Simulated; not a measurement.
**Geometry relaxation of C2H8GaN (part 1 of 2)**

System: C2H8GaN.
Method: RKS PBE0-D4/def2-TZVP.

The geometry is a transition state displaced along its imaginary mode. The reaction was set up to form C2–H5 and to break Ga1–C2 and N4–H5 (atoms counted from 1 in the order of the input); sticks are drawn by distance alone. Figures and captions count atoms from 1; the log counts them from 0 in places.

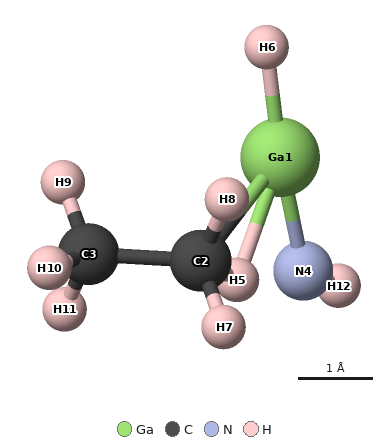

*The starting structure (ball-and-stick view, seen at an oblique angle; atoms are numbered from 1 in the order of the input). Sticks mark near contacts.*

Bond lengths as drawn: C–C 1.53 Å, C–Ga 2.38 Å, C–H 1.02 to 1.13 Å, Ga–H 1.57 to 1.90 Å, Ga–N 1.73 Å and H–N 1.00 Å.

### Input
```yaml
crystal:
  periodic: [false, false, false]
  atoms:
    - {symbol: Ga, position_ang: [-1.339765, -0.815766, 0.879862]}
    - {symbol: C, position_ang: [0.238515, 0.756558, 0.051096]}
    - {symbol: C, position_ang: [1.519671, 0.042497, -0.373912]}
    - {symbol: N, position_ang: [-2.062665, -0.508920, -0.663092]}
    - {symbol: H, position_ang: [-0.606575, 0.389697, -0.397557]}
    - {symbol: H, position_ang: [-0.860597, -1.272823, 2.303168]}
    - {symbol: H, position_ang: [0.149972, 1.752477, -0.397904]}
    - {symbol: H, position_ang: [0.293331, 1.002411, 1.154290]}
    - {symbol: H, position_ang: [1.730029, -0.860816, 0.206726]}
    - {symbol: H, position_ang: [2.402787, 0.683322, -0.283456]}
    - {symbol: H, position_ang: [1.426051, -0.262063, -1.414378]}
    - {symbol: H, position_ang: [-2.890855, -0.906473, -1.065044]}
basis:
  gaussian: {orbitals: def2-TZVP}
hamiltonian: {xc: pbe0, dispersion: d4}
relax: {f_tol: 0.005, max_steps: 200}
```

Hardware: 8 threads of Intel Xeon @ 2.50GHz, 31 GiB of memory available, shared host.

Command:
```bash
dft run in.yaml --threads 8 --pin off --events-out ev --progress --plain --max-ram 19148MiB
```

### The program's output
```
Functional definition: PBE0
  name "PBE0"
  cite "Adamo & Barone, J. Chem. Phys. 110, 6158 (1999) doi:10.1063/1.478522"
  cite "Perdew, Burke & Ernzerhof, Phys. Rev. Lett. 77, 3865 (1996) doi:10.1103/PhysRevLett.77.3865"
  parent pbe
  parameter a = 0.25
  parameter kappa = 0.804
  parameter beta = 0.06672455060314922
  exchange = (1 - a)*pbe_x(kappa = kappa, mu = beta*pi^2/3) + a*exact_x
  correlation = pbe_c(beta = beta)
1280 factors; their error is unknown
mean field evaluation 1: about -56041.8469 eV, gradient 9.2e1 eV
mean field evaluation 2: about -55932.1015 eV, gradient 1.8e2 eV
mean field evaluation 4: about -56059.2219 eV, gradient 1.7e1 eV
mean field evaluation 8: about -56059.8253 eV, gradient 3.0e-1 eV
mean field evaluation 16: about -56060.0032 eV, gradient 4.8e-3 eV
mean field -56060.00320755 eV, -2060.1671190425 hartree, gradient 1.3e-5 eV, S^2 0.000000; 0 other end points of the search recorded, 0 dependent functions left out
the calculation of the forces begins
reference -56060.00324006 eV, -2060.1671202371 hartree; 29, 29 occupied and 160, 160 virtual orbitals, 1280 factors
relax step   1: F+E_penalty+E_count = -56060.19491126 eV  Δ(F+E_penalty+E_count) = +0.000e0 eV  max|allowed force component| = 4.133e0 eV/Å  Δτ_max = 0.0000 Å  (31 SCF iters, accepted)
these checks for a lower state are left out or cut short: starts, cluster_reference, orbital_swaps, neighbouring_geometries, increment
1280 factors; their error is unknown
mean field -56060.48666108 eV, -2060.1848856321 hartree, gradient 1.0e-5 eV, S^2 0.000000; 0 other end points of the search recorded, 0 dependent functions left out
[... from here on the field's lines of each further geometry are left out, up to the last ...]
relax step   2: F+E_penalty+E_count = -56060.67406486 eV  Δ(F+E_penalty+E_count) = -4.792e-1 eV  max|allowed force component| = 1.128e0 eV/Å  Δτ_max = 0.1970 Å  (32 SCF iters, accepted)
relax step   3: F+E_penalty+E_count = -56060.94057871 eV  Δ(F+E_penalty+E_count) = -2.665e-1 eV  max|allowed force component| = 4.744e-1 eV/Å  Δτ_max = 0.1940 Å  (33 SCF iters, accepted)
relax step   4: F+E_penalty+E_count = -56061.04619011 eV  Δ(F+E_penalty+E_count) = -1.056e-1 eV  max|allowed force component| = 3.286e-1 eV/Å  Δτ_max = 0.1914 Å  (33 SCF iters, accepted)
relax step   5: F+E_penalty+E_count = -56061.05471604 eV  Δ(F+E_penalty+E_count) = -8.526e-3 eV  max|allowed force component| = 6.749e-1 eV/Å  Δτ_max = 0.1999 Å  (33 SCF iters, accepted)
relax step   6: F+E_penalty+E_count = -56061.08179730 eV  Δ(F+E_penalty+E_count) = -2.708e-2 eV  max|allowed force component| = 9.862e-2 eV/Å  Δτ_max = 0.1435 Å  (33 SCF iters, accepted)
relax step   7: F+E_penalty+E_count = -56061.08375101 eV  Δ(F+E_penalty+E_count) = -1.954e-3 eV  max|allowed force component| = 2.650e-2 eV/Å  Δτ_max = 0.0731 Å  (32 SCF iters, accepted)
relax step   8: F+E_penalty+E_count = -56061.08428498 eV  Δ(F+E_penalty+E_count) = -5.340e-4 eV  max|allowed force component| = 6.933e-2 eV/Å  Δτ_max = 0.0498 Å  (33 SCF iters, accepted)
relax step   9: F+E_penalty+E_count = -56061.08452684 eV  Δ(F+E_penalty+E_count) = -2.419e-4 eV  max|allowed force component| = 4.319e-2 eV/Å  Δτ_max = 0.0331 Å  (34 SCF iters, accepted)
relax step  10: F+E_penalty+E_count = -56061.08455837 eV  Δ(F+E_penalty+E_count) = -3.152e-5 eV  max|allowed force component| = 6.500e-2 eV/Å  Δτ_max = 0.0217 Å  (34 SCF iters, accepted)
relax step  11: F+E_penalty+E_count = -56061.08500184 eV  Δ(F+E_penalty+E_count) = -4.435e-4 eV  max|allowed force component| = 9.233e-3 eV/Å  Δτ_max = 0.0076 Å  (34 SCF iters, accepted)
relax step  12: F+E_penalty+E_count = -56061.08505974 eV  Δ(F+E_penalty+E_count) = -5.790e-5 eV  max|allowed force component| = 6.542e-3 eV/Å  Δτ_max = 0.0092 Å  (34 SCF iters, accepted)
relax step  13: F+E_penalty+E_count = -56061.08508592 eV  Δ(F+E_penalty+E_count) = -2.618e-5 eV  max|allowed force component| = 6.205e-3 eV/Å  Δτ_max = 0.0071 Å  (34 SCF iters, accepted)
the calculation of the forces begins
reference -56060.91547773 eV, -2060.2006443533 hartree; 29, 29 occupied and 160, 160 virtual orbitals, 1280 factors
relax step  14: F+E_penalty+E_count = -56061.08509458 eV  Δ(F+E_penalty+E_count) = -8.655e-6 eV  max|allowed force component| = 2.502e-3 eV/Å  Δτ_max = 0.0068 Å  (33 SCF iters, accepted)
1280 factors; their error is unknown
mean field evaluation 128: about -56060.9152 eV, gradient 4.2e-1 eV
```

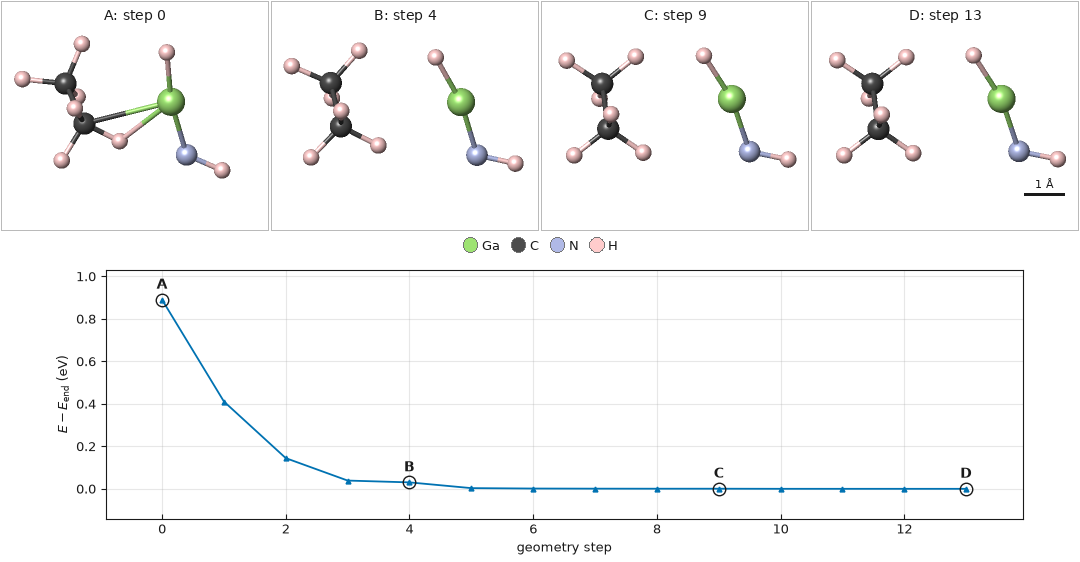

*Frames of the relaxation (ball-and-stick view, seen at a tilt) above the curves, on which the letters mark them (the first geometry is step 0 here and step 1 in the log).*

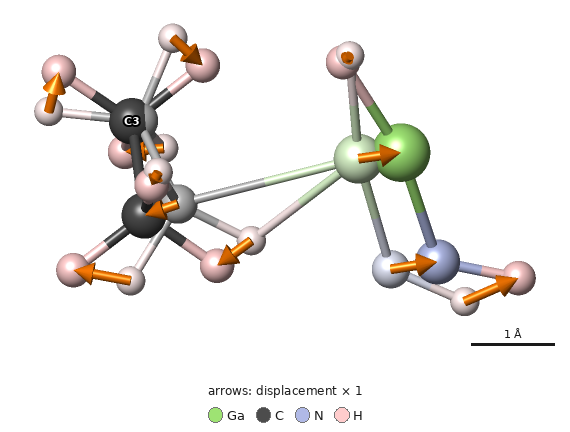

*Start (faint) and end (solid) with the displacements as orange arrows, at true length (ball-and-stick view, seen at a tilt). The two geometries are laid on each other by the best rigid fit.*

After 13 geometry steps the energy has fallen by 0.890 eV. Largest force component: 4.1 eV/Å at the start, 0.0025 eV/Å at the end. H12 moves most after the best rigid fit: 0.73 Å. Largest moves by element: H 0.73 Å, N 0.58 Å, Ga 0.52 Å, C 0.43 Å. Distances before and after: Ga1–C2 2.377 → 3.313 Å, Ga1–H5 1.903 → 2.830 Å, C2–H5 1.025 → 1.094 Å, Ga1–H6 1.570 → 1.530 Å. Among the angles that change: H5–C2–H8 123.0° → 108.6°, H5–C2–H7 94.5° → 107.0°, Ga1–N4–H12 129.2° → 119.5°. (Atoms are counted from 1 in the order of the input.)

```
mean field -56060.91544362 eV, -2060.2006430999 hartree, gradient 1.6e-5 eV, S^2 0.000000; 1 other end points of the search recorded, 0 dependent functions left out
the calculation of the forces begins
reference -56060.91547773 eV, -2060.2006443533 hartree; 29, 29 occupied and 160, 160 virtual orbitals, 1280 factors
Total energy: -56061.08512869 eV, -2060.2068789109 hartree
Atom 0 at    -1.708461    -1.187626     0.925426 Å, force     0.000603    -0.000241     0.001618 eV/Å
Atom 1 at     0.487886     1.093877    -0.047071 Å, force    -0.001238    -0.000763    -0.002502 eV/Å
Atom 2 at     1.578569     0.089377    -0.376582 Å, force     0.001565     0.000872     0.000545 eV/Å
Atom 3 at    -2.474832    -0.894460    -0.560695 Å, force    -0.000354     0.000272    -0.001578 eV/Å
Atom 4 at    -0.445657     0.857972    -0.567168 Å, force     0.000812    -0.000322     0.001159 eV/Å
Atom 5 at    -0.819360    -1.207861     2.170495 Å, force    -0.000548    -0.000198    -0.000341 eV/Å
Atom 6 at     0.774725     2.104596    -0.346569 Å, force     0.000549     0.000004     0.000539 eV/Å
Atom 7 at     0.289021     1.132136     1.029472 Å, force     0.000544     0.000452     0.000060 eV/Å
Atom 8 at     1.304632    -0.925597    -0.073503 Å, force    -0.000185     0.000060    -0.000781 eV/Å
Atom 9 at     2.517130     0.335431     0.125607 Å, force    -0.001461    -0.000278    -0.000711 eV/Å
Atom 10 at     1.772748     0.058478    -1.450678 Å, force    -0.000333     0.000201     0.001501 eV/Å
Atom 11 at    -3.276504    -1.456221    -0.828932 Å, force     0.000049    -0.000058     0.000492 eV/Å
Dipole moment:     0.181237    -0.206280     0.524156 e Å
```

### Trajectory as extended XYZ (Å, eV, eV/Å), 14 frames, from step=1 to step=14
```
12
Properties=species:S:1:pos:R:3:forces:R:3 step=1 energy=-56060.19491
Ga   -1.3398   -0.8158    0.8799   -0.8740  -0.7438   0.2871
C     0.2385    0.7566    0.0511    4.1329   2.2866   2.2144
C     1.5197    0.0425   -0.3739   -0.0148   0.1539  -0.1203
N    -2.0627   -0.5089   -0.6631   -0.0468   0.0348  -0.1052
H    -0.6066    0.3897   -0.3976   -2.4050  -1.1974  -1.1970
H    -0.8606   -1.2728    2.3032    0.0475   0.2690  -0.4175
H     0.1500    1.7525   -0.3979    0.3522   0.1572   0.0380
H     0.2933    1.0024    1.1543   -0.5082  -0.4072  -0.8460
H     1.7300   -0.8608    0.2067   -0.1521   0.0190   0.0436
H     2.4028    0.6833   -0.2835   -0.1198  -0.0209   0.0039
H     1.4261   -0.2621   -1.4144    0.0824  -0.0533  -0.1364
H    -2.8909   -0.9065   -1.0650   -0.4944  -0.4979   0.2355
12
Properties=species:S:1:pos:R:3:forces:R:3 step=2 energy=-56060.67406
Ga   -1.4192   -0.8315    0.8453   -0.8228  -0.6259   0.0039
C     0.3080    0.8065    0.0674    1.1283   1.0055   0.3986
C     1.5583    0.0594   -0.3750   -0.0416  -0.0300   0.0348
N    -2.1852   -0.5818   -0.6828    0.0926   0.1015  -0.0242
H    -0.5897    0.4199   -0.4129   -0.3398  -0.1866  -0.1291
H    -0.8491   -1.2149    2.2374    0.0718   0.1975  -0.2281
H     0.2678    1.8216   -0.3520    0.2012  -0.0360   0.0931
H     0.2964    0.9757    1.1672   -0.2394  -0.2432  -0.4746
H     1.7163   -0.8579    0.2025   -0.0350   0.0427  -0.0298
H     2.4556    0.6724   -0.2623   -0.0249  -0.0324   0.0129
H     1.4690   -0.2318   -1.4228    0.0482   0.0255  -0.0152
H    -3.0283   -1.0375   -1.0123   -0.0386  -0.2185   0.3577
12
Properties=species:S:1:pos:R:3:forces:R:3 step=3 energy=-56060.94058
Ga   -1.5558   -0.9197    0.8372   -0.3308  -0.3461   0.0846
C     0.3812    0.8853    0.0512   -0.3200   0.0949  -0.3426
C     1.5969    0.0788   -0.3748    0.0138  -0.0009   0.0445
N    -2.3013   -0.6593   -0.6828   -0.2080  -0.0667  -0.1166
H    -0.5454    0.4843   -0.4296    0.4744   0.2495   0.2653
H    -0.8514   -1.1822    2.1862    0.0035   0.1208  -0.1627
H     0.4051    1.9159   -0.3290    0.1071  -0.1473   0.1073
H     0.2903    0.9604    1.1432   -0.0061  -0.0005  -0.0990
H     1.6830   -0.8606    0.1855   -0.0207   0.0989  -0.0717
H     2.5196    0.6426   -0.2169    0.0050  -0.0754   0.0127
H     1.5296   -0.1793   -1.4345    0.0579   0.0338   0.0400
H    -3.1518   -1.1661   -0.9359    0.2239   0.0389   0.2381
```

The PBE0-D4/def2-TZVP run behind this (12 atoms in its input) took 32 s of wall time on 8 threads of Intel Xeon Platinum 8259CL. The machine was shared, so the time is rough. The program was a development build.
